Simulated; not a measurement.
System: GdNiB2, space group Amm2.

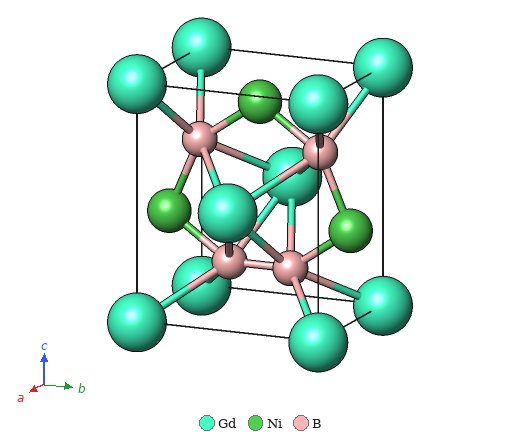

The structure (gadolinium teal, nickel green, boron pink). Some periodic images of atoms are drawn too.

The structure is orthorhombic, space group Amm2 (No. 38). Conventional cell: a = 3.890 Å, b = 4.834 Å, c = 5.997 Å, α = 90.00°, β = 90.00°, γ = 90.00°. Nearest to Gd lie 8 B at 2.74 to 2.81 Å and 2 Ni at 3.05 Å. Nearest to Ni lie 4 B at 1.95 to 2.06 Å and 2 Gd at 3.05 Å. B has 1 B at 1.62 Å and 2 Ni at 1.95 to 2.06 Å and 4 Gd at 2.74 to 2.81 Å nearest. Relaxed from a cell built as: invented: DyFeC2 (Amm2) with B for C, Gd for Dy, Ni for Fe. Farther neighbours are not listed.

```cif
data_structure
_symmetry_space_group_name_H-M 'P 1'
_symmetry_Int_Tables_number 1
_cell_length_a 3.8898
_cell_length_b 3.8512
_cell_length_c 3.8512
_cell_angle_alpha 77.747
_cell_angle_beta 90.000
_cell_angle_gamma 90.000
_cell_volume 56.38
loop_
_atom_site_label
_atom_site_type_symbol
_atom_site_fract_x
_atom_site_fract_y
_atom_site_fract_z
_atom_site_occupancy
Gd1 Gd 0.00000 0.99493 0.99493 1
Ni2 Ni 0.50000 0.38669 0.38669 1
B3 B 0.50000 0.53400 0.86937 1
B4 B 0.50000 0.86937 0.53400 1
```

Level of theory: PBE with U = 7.8 eV on Gd f; plane-wave spin-polarised DFT, collinear, default PAW files, self-consistent single point. Settings: cutoff 420 eV, 12×12×12 k-mesh, Fermi-Dirac occupations, smearing width 0.15 eV, search for lower states off, initial order ferro ++, supercell matrix ([1, 0, 0], [0, 1, 0], [0, 0, 1]), start orbitals atoms, starting moments 7 1 0 0 μB. The run is spin-polarised. Functional: PBE with U = 7.8 eV on Gd f. The program's own search for lower states was off in the run that this rests on. The 4f shell is half filled, so it carries no orbital moment to first order.

Question: What does the calculation give for the site moment?

By Hund's rule a half-filled 4f shell holds seven parallel spins, so Gd carries about 7 μB. The site moments add up to 7.04 μB, near the cell's 7.24 μB; the rest lies between the atoms. Symmetry leaves 3 kinds of site among the 4 atoms, and equivalent atoms carry values of equal size. Of the site moment by atom, the largest in size is 7.03 μB, on Gd1.

Site moment by atom:

| atom | site moment (μB) |
| --- | --- |
| Gd1 | 7.03 |
| Ni2 | 0.02 |
| B3 | -0.01 |
| B4 | -0.01 |

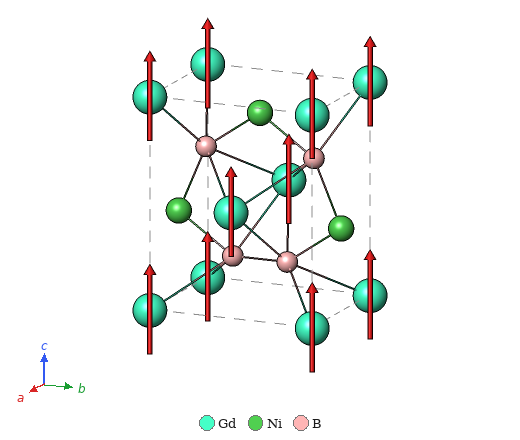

Site moment as arrows, the longest 7.03 μB. Up and down stand for the sign. Arrows give size and sign along the axis of quantisation, drawn up and down the page.

Cost of the run (SCF, PBE+U, spin-polarised, GdNiB2, 4 atoms, k-mesh 12×12×12, cutoff 420 eV): 86 s of wall time on 2 threads of Arm Neoverse V2, shared host.

[Logs and program files are shortened in this print: banners, set-up blocks, solver, clock and traceback lines can be left out without a mark of their own.]

[Logs are printed without paths, hosts, clocks, repeated set-up lines and the standing remarks that a program may print on its own settings, such as how far it seeks lower states.]

[Hosts, paths, dates, database ids (printed as entryN), source tags and the programs' standing remarks are cut or masked in the printed files.]

[Where a cell is said to come from a database of computed structures, the database is the Materials Project.]
